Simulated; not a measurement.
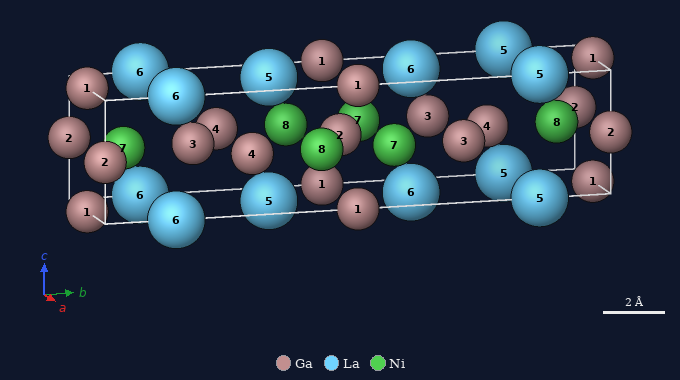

The structure as given in the input (spheres-only view of the cell 2 times as large as that of the calculation, set on its symmetry axes, seen slightly off an axis; atoms are numbered from 1 in the order of the input). An atom can appear more than once, as a periodic image.

## Single-point calculation of LaGa2Ni

System: LaGa2Ni (Cmmm, 8 atoms in the cell).
Method: DFT, PBEsol, plane waves, PAW, no spin polarisation.

The structure derives from a Materials Project entry. Figures and captions count atoms from 1; the log counts them from 0 in places.

What the program printed:
```
basis.fft_grid_basis auto: the FFT boxes are laid along the combinations [[1, 1, 0], [0, 1, 0], [0, 0, 1]] of the cell's own vectors, 4.205, 8.982 and 4.179 Å long. The dense box has 30×64×30 points. Along the cell's own vectors, as sized, it would have 64×64×30, 2.13 times as many. Of the 8 symmetry operations that the crystal satisfies within crystal.symmetry.tolerance (time reversal apart; of a slab, those that keep its plane) the dense box along the cell's own vectors carries 8, and the one as laid loses 4 of those. basis.fft_grid_basis: typed keeps the cell's own vectors: state it where this run's energies or levels are differenced outside the engine with another run's, or held beside a run that keeps those vectors.
Engine: dft, x86_64-unknown-linux-gnu
Pseudopotentials: kind: paw
Pseudopotential: Ga, paw, valence charge 13, recommended cutoff 420 eV (normal), Ga.paw
Pseudopotential: La, paw, valence charge 11, recommended cutoff 420 eV (normal), La.paw
Pseudopotential: Ni, paw, valence charge 18, recommended cutoff 420 eV (normal), Ni.paw
Functional definition: PBEsol
  exchange = pbesol_x
  correlation = pbesol_c
Crystal: 8 atoms, lattice volume = 153.463 Å³
Basis set: ecut = 420 eV, 2963 PW (Γ), FFT grids on a1+a2, a2, a3, exchange–correlation on 60×128×60 points (8 copies of the dense FFT grid, shifted against one another)
Bands: 66, of which v1, the nominal top of the filled ones, is band 55 counted from 1 (54 counted from 0)
Symmetry: 8 space group operations
Space group: Cmmm (ITA 65), of the structure as read, at distance tolerance 5.4e-5 Å
k-points: 21 of 64
Non-local potential: Ga, projectors of the file, l = 0: 2, l = 1: 2, l = 2: 3, l = 3: 1
Non-local potential: La, projectors of the file, l = 0: 3, l = 1: 2, l = 2: 2, l = 3: 3
Non-local potential: Ni, projectors of the file, l = 0: 3, l = 1: 2, l = 2: 3, l = 3: 1
PAW form: soft (Blöchl's): semilocal exchange-correlation on the pseudo side does not see the compensation charge
PAW frozen core: Ga, regenerated for the run's functional, and the local potential with it (the file was generated under x = pbe(κ = 0.804, μ = 0.2195149727645171), c = pbe(β = 0.06672455060314922))
PAW frozen core: La, regenerated for the run's functional, and the local potential with it (the file was generated under x = pbe(κ = 0.804, μ = 0.2195149727645171), c = pbe(β = 0.06672455060314922))
PAW frozen core: Ni, regenerated for the run's functional, and the local potential with it (the file was generated under x = pbe(κ = 0.804, μ = 0.2195149727645171), c = pbe(β = 0.06672455060314922))
PAW one-centre angular grid: Ga, 590 points (default); XC on 64 Gauss nodes
PAW one-centre angular grid: La, 590 points (default); XC on 64 Gauss nodes
PAW one-centre angular grid: Ni, 590 points (default); XC on 64 Gauss nodes
Initial density: superposition of atomic densities (neutral atoms: chi_scale 0, normalization atom), corrected by the library's trained network
Initial wavefunctions: pseudopotential atomic-orbital guess
Functional: x = pbesol(κ = 0.804, μ = 0.12345679012345678), c = pbesol(β = 0.046)
SCF iter   1: F=—  HF=-38910.370828 eV  |F-HF|=—  |Δ(HF+E_count)|=         —  Δρ=1.61e-2  dr2=3.10e-1  ethr=1.77e-3  ⟨swp⟩=6.6  Hψ=5106  notcnv=0  defer=2
preconditioner: auto → Kerker (q_TF=auto, 2.581 Å⁻¹)  [metal: Δε(μ)=0.045 eV  Ē_g=11.483 eV  σ=0.050 eV  W_gap=0.46  n_scr=44 (ndim 8)  ℏωp=28.4 eV  f_vac=0.000  D(μ)=5.85/eV (n_scr^D=44)]
SCF iter   2: F=—  HF=-38910.342554 eV  |F-HF|=—  |Δ(HF+E_count)|=   2.83e-2  Δρ=4.63e-3  dr2=4.05e-2  ethr=2.82e-4  ⟨swp⟩=2.2  Hψ=2774  notcnv=0  defer=65
SCF iter   3: F=—  HF=-38910.335997 eV  |F-HF|=—  |Δ(HF+E_count)|=   6.56e-3  Δρ=1.72e-3  dr2=8.26e-3  ethr=3.68e-5  ⟨swp⟩=1.6  Hψ=1334  notcnv=0  defer=72
SCF iter   4: F=—  HF=-38910.334362 eV  |F-HF|=—  |Δ(HF+E_count)|=   1.63e-3  Δρ=6.53e-4  dr2=7.69e-4  ethr=7.51e-6  ⟨swp⟩=2.0  Hψ=2348  notcnv=0  defer=72
SCF iter   5: F=—  HF=-38910.334001 eV  |F-HF|=—  |Δ(HF+E_count)|=   3.62e-4  Δρ=3.78e-4  dr2=2.25e-4  ethr=6.99e-7  ⟨swp⟩=2.0  Hψ=2243  notcnv=0  defer=72
SCF iter   6: F=—  HF=-38910.333946 eV  |F-HF|=—  |Δ(HF+E_count)|=   5.45e-5  Δρ=7.15e-5  dr2=1.34e-5  ethr=2.05e-7  ⟨swp⟩=2.0  Hψ=2075  notcnv=0  defer=72
SCF iter   7: F=—  HF=-38910.333953 eV  |F-HF|=—  |Δ(HF+E_count)|=   6.41e-6  Δρ=2.78e-5  dr2=1.59e-6  ethr=1.22e-8  ⟨swp⟩=2.0  Hψ=2398  notcnv=0  defer=77
SCF iter   8: F=—  HF=-38910.333952 eV  |F-HF|=—  |Δ(HF+E_count)|=   2.70e-7  Δρ=1.09e-5  dr2=1.48e-7  ethr=1.45e-9  ⟨swp⟩=2.0  Hψ=2062  notcnv=0  defer=77
SCF iter   9: F=-38910.333952 eV  HF=-38910.333952 eV  |F-HF|=9.93e-8  |Δ(HF+E_count)|=   3.14e-8  Δρ=5.66e-6  dr2=4.72e-8  ethr=9.09e-11  ⟨swp⟩=11.9  Hψ=6694  notcnv=0
SCF 1 converged in 9 iterations: F = -38910.333952 eV  dr2 = 4.72e-8
  greatest PAW one-centre occupation: 1.001 electrons in one spin orbital (limit 2), on the Ni atom at site 7 (counted from 0), in its partial waves of l = 1
SCF converged after 9 iterations
Free energy (F): -38910.333952 eV
Harris-Foulkes:  -38910.333952 eV  (|F-HF|=9.93e-8)
Internal energy: -38910.323891 eV  (E = F + TS)
E sigma→0 (E₀):  -38910.328922 eV
Entropy (-TS):   -0.010061 eV (-1.258 meV/atom)
Fermi energy:    12.491754 eV
--- Per-component energies (eV) ---
  E_band       = -809.304115
  E_kinetic    = 1421.962645
  E_local      = -19265.767853  (includes V_loc(G=0)·N_el)
  E_nonlocal   = 3163.328504
  E_hartree    = 8717.252385
  E_xc         = -725.448117
  E_vxc        = -752.732301  (∫ρ·V_xc dr)
  E_paw        = -21638.242304  (= ΣΔE_a)
  E_vpaw       = -2810.589269  (= ΣTr[D̂ρ^β])
  E_aug_tail   = 0.000528  (compensation charges beyond the density's cutoff)
  E_ewald      = -10587.595187
  E_core_change = 4.185508  (= ΣΔE_core)
  E_smearing   = -0.010061  (= −TS)
  E_closure    = 0.000000  (closes the sum)
  Σ components = -38910.333952   (vs F -38910.333952, Δ=0.00e0)
--- Forces (eV/Å), atoms counted from 1 ---
  atom   1  Ga    -0.00000000     0.00000000     0.00000000
  atom   2  Ga    -0.00000000     0.00000000     0.00000000
  atom   3  Ga     0.00000000     0.09480236     0.00000000
  atom   4  Ga     0.00000000    -0.09480236    -0.00000000
  atom   5  La     0.00000000    -0.15240904    -0.00000000
  atom   6  La     0.00000000     0.15240904     0.00000000
  atom   7  Ni     0.00000000    -0.24145912    -0.00000000
  atom   8  Ni     0.00000000     0.24145912     0.00000000
  max |Σ_I F_I| component: 2.78e-17 eV/Å
--- Stress (GPa, compression-positive) ---
        0.331278       0.000000      -0.000000
        0.000000      -0.104406      -0.000000
       -0.000000      -0.000000      -0.774748
  P = ⅓ Tr σ = -0.1826 GPa (-1.826 kbar)
--- Band table (eV; the first three rows and the last of 21) ---
  k-point 0: bands = ["-90.4816", "-90.4763", "-51.0579", "-51.0525", "-51.0358", "-51.0304", "-51.0236", "-50.9670", "-19.7687", "-19.7548", "-3.8289", "-3.5277", "-3.4605", "-3.4379", "-3.4303", "-3.3804", "-2.2759", "-2.2497", "-2.1723", "-2.1345", "-2.1326", "-2.0507", "-2.0438", "-2.0429", "-1.9871", "-1.9336", "-1.8940", "-1.8879", "-1.8583", "-1.8376", "-1.7589", "-1.6589", "-1.6573", "-1.6513", "-1.6284", "-1.5230", "2.9843", "4.9044", "6.9518", "8.1382", "9.0717", "9.0874", "9.4487", "9.5733", "9.7106", "10.3791", "10.5374", "10.8365", "10.9062", "10.9173", "11.9414", "11.9953", "12.1212", "12.4155", "12.5394", "12.7697", "13.2375", "13.4615", "14.4553", "14.5304", "14.5361", "14.5947", "14.7239", "14.7647", "14.8456", "14.9014"]
  k-point 1: bands = ["-90.4816", "-90.4763", "-51.0580", "-51.0525", "-51.0358", "-51.0304", "-51.0236", "-50.9670", "-19.7577", "-19.7446", "-3.7706", "-3.6811", "-3.6373", "-3.5172", "-3.4271", "-3.3684", "-2.2244", "-2.2110", "-2.1395", "-2.1254", "-2.1252", "-2.0636", "-2.0620", "-2.0572", "-2.0082", "-1.9505", "-1.9398", "-1.8821", "-1.8353", "-1.8254", "-1.7593", "-1.6702", "-1.6488", "-1.6422", "-1.6300", "-1.5342", "3.5664", "4.9762", "6.9737", "7.6571", "9.2698", "9.2948", "9.4428", "9.7969", "9.8982", "10.2772", "10.4362", "10.7610", "10.7687", "10.7696", "11.3044", "11.8381", "12.0647", "12.1475", "12.5332", "12.8592", "13.4496", "13.6086", "14.2134", "14.3010", "14.3084", "14.3477", "14.6221", "14.8520", "14.8533", "14.8780"]
  k-point 2: bands = ["-90.4816", "-90.4763", "-51.0581", "-51.0525", "-51.0358", "-51.0304", "-51.0235", "-50.9671", "-19.7467", "-19.7343", "-3.9025", "-3.8068", "-3.7098", "-3.5086", "-3.4241", "-3.3563", "-2.1454", "-2.1111", "-2.1106", "-2.1038", "-2.1027", "-2.0827", "-2.0822", "-2.0812", "-2.0774", "-2.0535", "-1.9424", "-1.8714", "-1.8436", "-1.7962", "-1.7590", "-1.6786", "-1.6397", "-1.6321", "-1.6216", "-1.5507", "4.6466", "5.1424", "5.3857", "8.7186", "9.3969", "9.5321", "9.5365", "9.5792", "10.0686", "10.0939", "10.2840", "10.4208", "10.5966", "10.7859", "11.1527", "11.4757", "12.0429", "12.1748", "12.3963", "12.6895", "12.9652", "13.3812", "13.9341", "14.4211", "14.6153", "14.7056", "14.7056", "14.7364", "14.8524", "14.9162"]
  k-point 20: bands = ["-90.4816", "-90.4763", "-51.0581", "-51.0525", "-51.0358", "-51.0304", "-51.0236", "-50.9671", "-19.7452", "-19.7358", "-3.8749", "-3.8353", "-3.6649", "-3.5535", "-3.4080", "-3.3738", "-2.1453", "-2.1106", "-2.1100", "-2.1047", "-2.1019", "-2.0873", "-2.0823", "-2.0822", "-2.0711", "-2.0536", "-1.9425", "-1.8715", "-1.8461", "-1.8023", "-1.7576", "-1.6804", "-1.6397", "-1.6312", "-1.6195", "-1.5507", "4.6695", "5.1386", "5.4504", "8.5561", "9.2895", "9.3264", "9.4958", "10.0342", "10.0514", "10.0599", "10.5873", "10.6086", "10.7373", "10.7973", "10.9483", "10.9813", "11.1270", "12.0863", "12.3573", "13.6220", "13.6868", "13.7993", "14.0084", "14.2055", "14.3229", "14.6910", "14.7264", "14.7648", "14.7813", "14.8066"]
```

This output came from the following input.

Input file:
```yaml
crystal:
  lattice:
    - [2.1026170168, -8.7320659756, 0.0]
    - [2.1026170168, 8.7320659756, 0.0]
    - [0.0, 0.0, 4.1792356213]
  atoms:
    - { symbol: Ga, position: [0.5, 0.5, 0.0] }
    - { symbol: Ga, position: [0.0, 0.0, 0.5] }
    - { symbol: Ga, position: [0.2909770539, 0.7090229461, 0.5] }
    - { symbol: Ga, position: [0.7090229461, 0.2909770539, 0.5] }
    - { symbol: La, position: [0.1406202432, 0.8593797568, 0.0] }
    - { symbol: La, position: [0.8593797568, 0.1406202432, 0.0] }
    - { symbol: Ni, position: [0.4282306069, 0.5717693931, 0.5] }
    - { symbol: Ni, position: [0.5717693931, 0.4282306069, 0.5] }
basis:
  ecutwfc: 420
kpoints:
  mp_grid: { grid: [4, 4, 4] }
hamiltonian:
  xc: pbesol
scf:
  occupations: { method: gaussian, width: 0.05 }
output:
  forces: true
  eigenvalues: true
  stress: true
accuracy: medium
```

Command:
```bash
dft run input.yaml --threads 8 --pin off --max-ram 14336MiB --backend cpu --events-out ev --progress --plain --runs-dir out
```

Results in brief:

| quantity | value |
| --- | --- |
| outcome | converged |
| space group (tolerance 0.01 Å) | Cmmm (65) |
| electrons treated | 110 |
| free energy | −38910.3340 eV |
| Fermi energy | 12.492 eV |
| gap on the k-point mesh | none (metallic) |
| pressure | −0.18 GPa |
| largest force (length of the vector) | 0.241 eV/Å |
| hardware | 8 threads of Intel Xeon (Granite Rapids), 32 GiB of memory available, shared host |
| wall time | 1.4 s (CPU time 9.3 s) |
| peak memory | 0.93 GiB |

Remarks:

Settings chosen away from the usual ones: kpoints.mp_grid.grid set to [4, 4, 4] (from [8, 8, 8]); accuracy set to medium. These settings are looser than, or depart from, a standard set-up, so the numbers are not reference values for this system. The run has no spin polarisation, so a magnetic state may lie lower.
